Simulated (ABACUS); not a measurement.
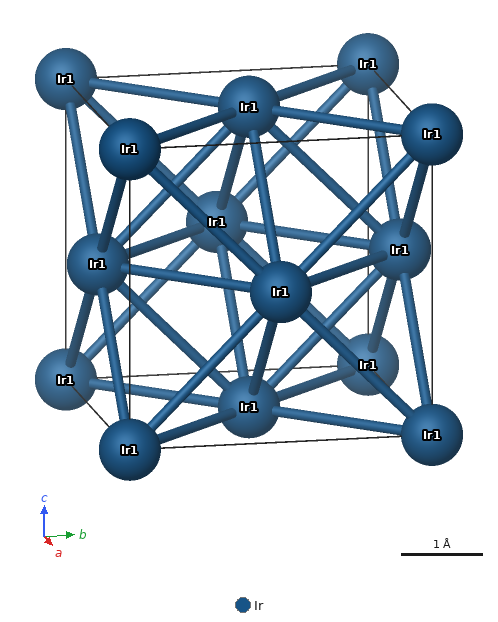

*The structure (ball-and-stick view of the cell 4 times as large as that of the calculation, set on its symmetry axes, seen slightly off an axis; atoms are numbered from 1 in the order of the input).*

Band-structure run, with input and output: Ir

Ir (Fm-3m, 1 atom in the cell), computed with Kohn-Sham DFT of a periodic cell, SCAN, SG15 ONCV 1.2 PBE, no spin polarisation (ABACUS 3.10.1).

The structure derives from an entry of the Crystallography Open Database. It belongs to a series of runs on one base structure; here: bands on the converged density.

### Log
```
ABACUS v3.10.1

               Atomic-orbital Based Ab-initio Computation at UStc

 ------------------------------------------------------------------------------------

 READING GENERAL INFORMATION
                           global_out_dir = OUT.Ir/
                           global_in_card = INPUT
                               pseudo_dir = ./
                              orbital_dir =
                                    DSIZE = 4
                                    GSIZE = 1

 READING UNITCELL INFORMATION
                                    ntype = 1
                  lattice constant (Bohr) = 1.88973
              lattice constant (Angstrom) = 1

 READING ATOM TYPE 1
                               atom label = Ir
                      L=0, number of zeta = 1
                      L=1, number of zeta = 1
                      L=2, number of zeta = 1
             number of atom for this type = 1

                        TOTAL ATOM NUMBER = 1
DIRECT COORDINATES
    atom                   x                   y                   z     mag                  vx                  vy                  vz
taud_Ir1            0.0000000000        0.0000000000        0.0000000000  0.0000        0.0000000000        0.0000000000        0.0000000000

                          Volume (Bohr^3) = 94.8727
                             Volume (A^3) = 14.0587

 Lattice vectors: (Cartesian coordinate: in unit of a_0)
                   +0             +1.9156             +1.9156
              +1.9156                  +0             +1.9156
              +1.9156             +1.9156                  +0
 Reciprocal vectors: (Cartesian coordinate: in unit of 2 pi/a_0)
            -0.261015           +0.261015           +0.261015
            +0.261015           -0.261015           +0.261015
            +0.261015           +0.261015           -0.261015
 The esolver type has been set to : ksdft_pw

                PAO radial cut off (Bohr) = 7

 Read in pseudopotential file is Ir_ONCV_PBE-1.2.upf
                     pseudopotential type = NC
          exchange-correlation functional = PBE
                 nonlocal core correction = 0
                        valence electrons = 17
                                     lmax = 3
                           number of zeta = 0
                     number of projectors = 8
                           L of projector = 0
                           L of projector = 0
                           L of projector = 1
                           L of projector = 1
                           L of projector = 2
                           L of projector = 2
                           L of projector = 3
                           L of projector = 3
 XC functional updated to : scan
          exchange-correlation functional = SCAN
     initial pseudo atomic orbital number = 0

 SETUP THE ELECTRONS NUMBER
            electron number of element Ir = 17
      total electron number of element Ir = 17
            AUTOSET number of electrons:  = 17
                           occupied bands = 9
                                   NBANDS = 19
                                   NLOCAL = 9

%%%%%%%%%%%%%%%%%%%%%%%%%%%%%%%%%%%%%%%%%%%%%%%%%%%%%%%%%%%%%%%%%%%%%%%%%%%%%%%%%%%%%%%%%%%%%%%%%%%%%%%%%%
 Warning: the number of valence electrons in pseudopotential > 9 for Ir: [Xe] 4f14 5d7 6s2
 Pseudopotentials with additional electrons can yield (more) accurate outcomes, but may be less efficient.
 If you're confident that your chosen pseudopotential is appropriate, you can safely ignore this warning.
%%%%%%%%%%%%%%%%%%%%%%%%%%%%%%%%%%%%%%%%%%%%%%%%%%%%%%%%%%%%%%%%%%%%%%%%%%%%%%%%%%%%%%%%%%%%%%%%%%%%%%%%%%

 SETUP THE PLANE WAVE BASIS
 energy cutoff for charge/potential (unit:Ry) = 316
            fft grid for charge/potential = [ 30, 30, 30 ]
                        fft grid division = [ 1, 1, 1 ]
        big fft grid for charge/potential = [ 30, 30, 30 ]
                                     nbxx = 27000
                                     nrxx = 27000

 SETUP PLANE WAVES FOR CHARGE/POTENTIAL
                    number of plane waves = 9089
                         number of sticks = 583

 PARALLEL PW FOR CHARGE/POTENTIAL
     PROC   COLUMNS(POT)             PW
        1            583           9089
 --------------- sum -------------------
        1            583           9089
                            number of |g| = 142
                                  max |g| = 28.5459
                                  min |g| = 0

----------- Double Check Mixing Parameters Begin ------------
mixing_type: broyden
mixing_beta: 0.7
mixing_gg0: 1
mixing_gg0_min: 0.1
mixing_ndim: 8
----------- Double Check Mixing Parameters End ------------

 SETUP K-POINTS
                                    nspin = 1
                                   nkstot = 102
K-POINTS DIRECT COORDINATES
 KPOINTS    DIRECT_X    DIRECT_Y    DIRECT_Z  WEIGHT
       1  0.00000000  0.00000000  0.00000000  1.0000
       2  0.05000000  0.00000000  0.05000000  1.0000
       3  0.10000000  0.00000000  0.10000000  1.0000
       4  0.15000000  0.00000000  0.15000000  1.0000
       5  0.20000000  0.00000000  0.20000000  1.0000
       6  0.25000000  0.00000000  0.25000000  1.0000
       7  0.30000000  0.00000000  0.30000000  1.0000
       8  0.35000000  0.00000000  0.35000000  1.0000
       9  0.40000000  0.00000000  0.40000000  1.0000
      10  0.45000000  0.00000000  0.45000000  1.0000
      11  0.50000000  0.00000000  0.50000000  1.0000
      12  0.50000000  0.02500000  0.52500000  1.0000
      13  0.50000000  0.05000000  0.55000000  1.0000
      14  0.50000000  0.07500000  0.57500000  1.0000
      15  0.50000000  0.10000000  0.60000000  1.0000
      16  0.50000000  0.12500000  0.62500000  1.0000
      17  0.50000000  0.15000000  0.65000000  1.0000
      18  0.50000000  0.17500000  0.67500000  1.0000
      19  0.50000000  0.20000000  0.70000000  1.0000
      20  0.50000000  0.22500000  0.72500000  1.0000
      21  0.50000000  0.25000000  0.75000000  1.0000
      22  0.48750000  0.26250000  0.75000000  1.0000
      23  0.47500000  0.27500000  0.75000000  1.0000
      24  0.46250000  0.28750000  0.75000000  1.0000
      25  0.45000000  0.30000000  0.75000000  1.0000
      26  0.43750000  0.31250000  0.75000000  1.0000
      27  0.42500000  0.32500000  0.75000000  1.0000
      28  0.41250000  0.33750000  0.75000000  1.0000
      29  0.40000000  0.35000000  0.75000000  1.0000
      30  0.38750000  0.36250000  0.75000000  1.0000
[... 72 further k points ...]

           k-point number in this process = 26
       minimum distributed K point number = 25

[... K-POINTS CARTESIAN COORDINATES: 26 rows ...]

[... K-POINTS DIRECT COORDINATES: 26 rows ...]

 SETUP PLANE WAVES FOR WAVE FUNCTIONS
     energy cutoff for wavefunc (unit:Ry) = 79
              fft grid for wave functions = [ 30, 30, 30 ]
                    number of plane waves = 1471
                         number of sticks = 169

 PARALLEL PW FOR WAVE FUNCTIONS
     PROC   COLUMNS(POT)             PW
        1            169           1471
 --------------- sum -------------------
        1            169           1471

 SETUP NONLOCAL PSEUDOPOTENTIALS IN PLANE WAVE BASIS
 Ir non-local projectors:
 projector 1 L=0
 projector 2 L=0
 projector 3 L=1
 projector 4 L=1
 projector 5 L=2
 projector 6 L=2
 projector 7 L=3
 projector 8 L=3
      TOTAL NUMBER OF NONLOCAL PROJECTORS = 32

 Init Non-Local PseudoPotential table :
 Init Non-Local-Pseudopotential done.

                                     npwx = 1139

 -------------------------------------------
 NONSELF-CONSISTENT
 -------------------------------------------
                                 init_chg = file
 try to read charge from file
 Read in the charge density: OUT.Ir//Ir-CHARGE-DENSITY.restart
 try to read kinetic energy density from file
 Read in the kinetic energy density: OUT.Ir//Ir-TAU-DENSITY.restart

 PW ALGORITHM --------------- ION=   1  ELEC=   1--------------------------------
 k(1/102) Iter steps (avg)=15 threshold=1e-07
 k(2/102) Iter steps (avg)=15 threshold=1e-07
 k(3/102) Iter steps (avg)=14 threshold=1e-07
 k(4/102) Iter steps (avg)=17 threshold=1e-07
 k(5/102) Iter steps (avg)=22 threshold=1e-07
 k(6/102) Iter steps (avg)=18 threshold=1e-07
 k(7/102) Iter steps (avg)=14 threshold=1e-07
 k(8/102) Iter steps (avg)=19 threshold=1e-07
 k(9/102) Iter steps (avg)=20 threshold=1e-07
 k(10/102) Iter steps (avg)=19 threshold=1e-07
 k(11/102) Iter steps (avg)=18 threshold=1e-07
 k(12/102) Iter steps (avg)=19 threshold=1e-07
 k(13/102) Iter steps (avg)=20 threshold=1e-07
 k(14/102) Iter steps (avg)=22 threshold=1e-07
 k(15/102) Iter steps (avg)=23 threshold=1e-07
 k(16/102) Iter steps (avg)=22 threshold=1e-07
 k(17/102) Iter steps (avg)=22 threshold=1e-07
 k(18/102) Iter steps (avg)=22 threshold=1e-07
 k(19/102) Iter steps (avg)=21 threshold=1e-07
 k(20/102) Iter steps (avg)=19 threshold=1e-07
 k(21/102) Iter steps (avg)=20 threshold=1e-07
 k(22/102) Iter steps (avg)=19 threshold=1e-07
 k(23/102) Iter steps (avg)=19 threshold=1e-07
 k(24/102) Iter steps (avg)=20 threshold=1e-07
 k(25/102) Iter steps (avg)=20 threshold=1e-07
 k(26/102) Iter steps (avg)=19 threshold=1e-07
[... levels at 26 k points of this process ...]

 Density error is 0.00000000000
                          Error Threshold = 1.00000000000e-07
----------------------------------------------------------
     Energy           Rydberg                 eV
----------------------------------------------------------
 E_KohnSham     -212.3403165675      -2889.0382204412
 E_KS(sigma->0) -212.3396721770      -2889.0294530591
 E_Harris       -212.3403165675      -2889.0382204412
 E_band         -7.5667084632        -102.9503502048
 E_one_elec     -37.9862118828       -516.8289270414
 E_Hartree      29.7152310701        404.2964599405
 E_xc           -21.0514705321       -286.4199505154
 E_Ewald        -183.0165764418      -2490.0682680607
 E_entropy(-TS) -0.0012887809        -0.0175347641
 E_descf        0.0000000000         0.0000000000
 E_exx          0.0000000000         0.0000000000
 E_Fermi        1.9525809413         26.5662266080
----------------------------------------------------------

 charge density convergence is achieved
 final etot is -2889.0382204 eV
 EFERMI = 26.566226608 eV

 STATE ENERGY(eV) AND OCCUPATIONS    NSPIN == 1
 1/26 kpoint (Cartesian) = 0.0000 0.0000 0.0000 (1139 pws)
       1       -70.2243      0.0196078
       2       -25.5190      0.0196078
       3       -25.5190      0.0196078
       4       -25.5190      0.0196078
       5        13.5676      0.0196078
       6        21.6884      0.0196078
       7        21.6884      0.0196078
       8        21.6884      0.0196078
       9        24.4975      0.0196078
      10        24.4975      0.0196078
      11        39.8411        0.00000
      12        45.7505        0.00000
      13        45.7505        0.00000
      14        45.7505        0.00000
      15        52.1895        0.00000
      16        61.1759        0.00000
      17        61.1759        0.00000
      18        61.1759        0.00000
      19        64.4970        0.00000

 2/26 kpoint (Cartesian) = 0.0000 0.026101 0.0000 (1119 pws)
       1       -70.2218      0.0196078
       2       -25.5409      0.0196078
       3       -25.5270      0.0196078
       4       -25.5270      0.0196078
       5        13.7269      0.0196078
       6        21.5597      0.0196078
       7        21.7779      0.0196078
       8        21.7779      0.0196078
       9        24.3534      0.0196078
      10        24.5448      0.0196078
      11        40.1252        0.00000
      12        45.4021        0.00000
      13        45.8345        0.00000
      14        45.8345        0.00000
      15        53.0738        0.00000
      16        59.5471        0.00000
      17        59.5471        0.00000
      18        61.2317        0.00000
      19        62.9896        0.00000

 3/26 kpoint (Cartesian) = 0.0000 0.052203 0.0000 (1139 pws)
       1       -70.2146      0.0196078
       2       -25.6040      0.0196078
       3       -25.5505      0.0196078
       4       -25.5505      0.0196078
       5        14.1936      0.0196078
       6        21.2027      0.0196078
       7        22.0450      0.0196078
       8        22.0450      0.0196078
       9        23.9510      0.0196078
      10        24.6838      0.0196078
      11        40.9430        0.00000
      12        44.7855        0.00000
      13        46.0304        0.00000
      14        46.0304        0.00000
      15        55.2580        0.00000
      16        57.0711        0.00000
      17        57.0711        0.00000
      18        59.9445        0.00000
      19        61.3989        0.00000

 4/26 kpoint (Cartesian) = 0.0000 0.078304 0.0000 (1138 pws)
       1       -70.2034      0.0196078
       2       -25.7009      0.0196078
       3       -25.5868      0.0196078
       4       -25.5868      0.0196078
       5        14.9306      0.0196078
       6        20.6891      0.0196078
       7        22.4848      0.0196078
       8        22.4848      0.0196078
       9        23.3784      0.0196078
      10        24.9056      0.0196078
      11        42.2062        0.00000
      12        44.3670        0.00000
      13        46.1225        0.00000
      14        46.1225        0.00000
      15        54.9479        0.00000
      16        54.9479        0.00000
      17        56.4069        0.00000
      18        58.2941        0.00000
      19        61.6776        0.00000

 5/26 kpoint (Cartesian) = 0.0000 0.10441 0.0000 (1130 pws)
       1       -70.1892      0.0196078
       2       -25.8207      0.0196078
       3       -25.6325      0.0196078
       4       -25.6325      0.0196078
       5        15.8570      0.0196078
       6        20.1012      0.0196078
       7        22.7855      0.0196078
       8        23.0883      0.0196078
       9        23.0883      0.0196078
      10        25.1948      0.0196078
      11        43.8010        0.00000
      12        44.2684        0.00000
      13        45.6700        0.00000
      14        45.6700        0.00000
      15        52.9846        0.00000
      16        53.7863        0.00000
      17        53.7863        0.00000
      18        61.6213        0.00000
      19        62.0692        0.00000

 6/26 kpoint (Cartesian) = 0.0000 0.13051 0.0000 (1118 pws)
       1       -70.1735      0.0196078
       2       -25.9504      0.0196078
       3       -25.6828      0.0196078
       4       -25.6828      0.0196078
       5        16.8025      0.0196078
       6        19.5105      0.0196078
       7        22.4086      0.0196078
       8        23.8394      0.0196078
       9        23.8394      0.0196078
      10        25.5295      0.0196078
      11        44.3841        0.00000
      12        44.3841        0.00000
      13        44.3953        0.00000
      14        45.6032        0.00000
      15        49.7036        0.00000
      16        53.9431        0.00000
      17        53.9431        0.00000
      18        60.3868        0.00000
      19        62.5798        0.00000

[... levels at 20 further k points ...]

 --------------------------------------------
 !FINAL_ETOT_IS -2889.038220441153 eV
 --------------------------------------------

 Output bands in file: OUT.Ir/BANDS_1.dat
```

### Standard output
```
ABACUS v3.10.1

               Atomic-orbital Based Ab-initio Computation at UStc

 dft_functional readin is: scan
 dft_functional in pseudopot file is: PBE
 Please make sure this is what you need

%%%%%%%%%%%%%%%%%%%%%%%%%%%%%%%%%%%%%%%%%%%%%%%%%%%%%%%%%%%%%%%%%%%%%%%%%%%%%%%%%%%%%%%%%%%%%%%%%%%%%%%%%
 Warning: the number of valence electrons in pseudopotential > 9 for Ir: [Xe] 4f14 5d7 6s2
 Pseudopotentials with additional electrons can yield (more) accurate outcomes, but may be less efficient.
 If you're confident that your chosen pseudopotential is appropriate, you can safely ignore this warning.
%%%%%%%%%%%%%%%%%%%%%%%%%%%%%%%%%%%%%%%%%%%%%%%%%%%%%%%%%%%%%%%%%%%%%%%%%%%%%%%%%%%%%%%%%%%%%%%%%%%%%%%%%

 UNIFORM GRID DIM        : 30 * 30 * 30
 UNIFORM GRID DIM(BIG)   : 30 * 30 * 30
 ---------------------------------------------------------
 ---------------------------------------------------------
 SPIN    KPOINTS         PROCESSORS  THREADS
 1       102             4           4
 ---------------------------------------------------------
 Use plane wave basis
 ---------------------------------------------------------
 ELEMENT NATOM       XC
 Ir      1
 ---------------------------------------------------------
 Initial plane wave basis and FFT box
 ---------------------------------------------------------
 -------------------------------------------
 NONSELF-CONSISTENT :
 -------------------------------------------
 START CHARGE      : file
 ITER       ETOT/eV          EDIFF/eV         DRHO         DKIN     TIME/s
 DA1     -2.88903822e+03   0.00000000e+00   0.0000e+00   0.0000e+00  40.27
```

This output came from the following input.

### Input
```
INPUT_PARAMETERS
suffix              Ir
calculation         nscf
basis_type          pw
pseudo_dir          ./
symmetry            -1
dft_functional      scan
ecutwfc             79.0
pseudo_rcut         7
nspin               1
nbands              19
ks_solver           dav
smearing_method     fd
smearing_sigma      0.00367493
scf_thr             1e-08
scf_nmax            100
mixing_type         broyden
mixing_beta         0.7
mixing_tau          1
init_chg            file
pw_diag_thr         1e-07
out_band            1
kpar                4
```

### File STRU
```
ATOMIC_SPECIES
Ir 192.2170 Ir_ONCV_PBE-1.2.upf

LATTICE_CONSTANT
1.8897261246

LATTICE_VECTORS
0.0000000000 1.9156000000 1.9156000000
1.9156000000 0.0000000000 1.9156000000
1.9156000000 1.9156000000 0.0000000000

ATOMIC_POSITIONS
Direct

Ir
0.0
1
0.0000000000 0.0000000000 0.0000000000 1 1 1
```

### File KPT
```
K_POINTS
12
Line
0.00000000 0.00000000 0.00000000 10 // G
0.50000000 0.00000000 0.50000000 10 // X
0.50000000 0.25000000 0.75000000 10 // W
0.37500000 0.37500000 0.75000000 10 // K
0.00000000 0.00000000 0.00000000 10 // G
0.50000000 0.50000000 0.50000000 10 // L
0.62500000 0.25000000 0.62500000 10 // U
0.50000000 0.25000000 0.75000000 10 // W
0.50000000 0.50000000 0.50000000 10 // L
0.37500000 0.37500000 0.75000000 1 // K
0.62500000 0.25000000 0.62500000 10 // U
0.50000000 0.00000000 0.50000000 1 // X
```

Command:
```bash
OMP_NUM_THREADS=1 mpirun -np 4 abacus > log
```

### Summary

| quantity | value |
| --- | --- |
| outcome | converged |
| space group (tolerance 0.01 Å) | Fm-3m (225) |
| electrons treated | 17 |
| Fermi energy of the self-consistent step | 25.895 eV |
| hardware | 4 threads of Intel Xeon @ 2.50GHz (Skylake/Cascade Lake), 12 GiB of memory available, shared host |
| wall time | 41 s (CPU time 2.7 min) |
| peak memory | 0.36 GiB |

Spin–orbit coupling is left out, which matters for Ir.
